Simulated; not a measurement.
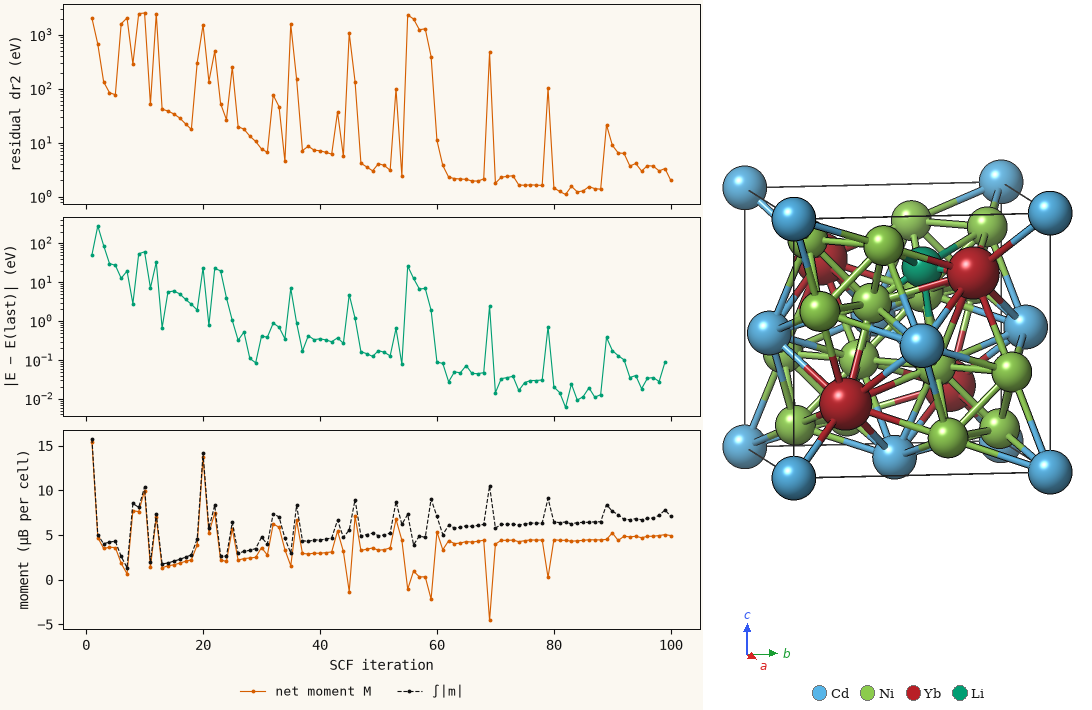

Beside the plot: the structure.

Plot: SCF iterations of a calculation: density residual dr2, distance of the Harris–Foulkes energy from its last value, magnetic moments. The run: LiYb₄Cd₄Ni₁₆ (defect cell, 25 atoms in the cell), by DFT r2SCAN, scalar-relativistic, plane waves, PAW; cutoff 500 eV, 3×3×3 k-mesh, Gaussian smearing of 0.05 eV, collinear spins. dr2 is the charge part; the magnetisation has a residual of its own.

Not converged after 100 iterations. After 15 sharp jumps up on the way, the residual stalls around 4 from about step 91 on. The program keeps the magnetisation out of the quasi-Newton mixer until iteration 21 and then restarts the mixer with it. The residual starts near 2 × 10³ and ends near 2 eV. The net moment doesn't settle. Over the last points it still swings between 4.7 and 5.0 μB per cell.

Cost: the r2SCAN relaxation behind this (25 atoms in its input) lasted 11 min of wall time on 8 threads of Intel Xeon Platinum 8259CL (Skylake/Cascade Lake), with a peak memory of 6.1 GiB. The host was shared, and the program was a development build.
